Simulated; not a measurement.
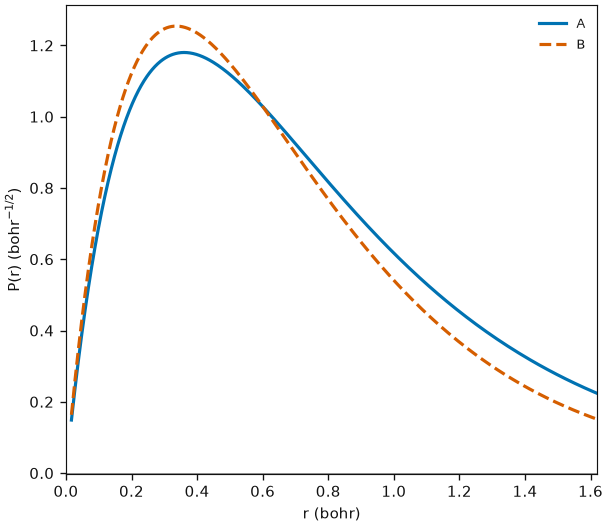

Two charge states of lithium were computed: Li²⁺ in 1s1; Li⁺ in 1s2. The calculation used the in-house radial solver at this level: Dirac Kohn-Sham, PBE, spin-unpolarised, spherical densities, point nucleus.

The plot shows P(r) = r R(r) of the 1s orbital in both runs (large components where relativistic).

**Assign A and B.**

A is Li⁺ in 1s2 (⟨r⟩ = 0.579 bohr, eigenvalue −60.4 eV); B is Li²⁺ in 1s1 (⟨r⟩ = 0.515 bohr, eigenvalue −98.9 eV). Fewer electrons screen less, so the orbital shrinks.

Run times: two timed runs behind this took 0.03 s of wall time each, on one thread (processor not recorded).
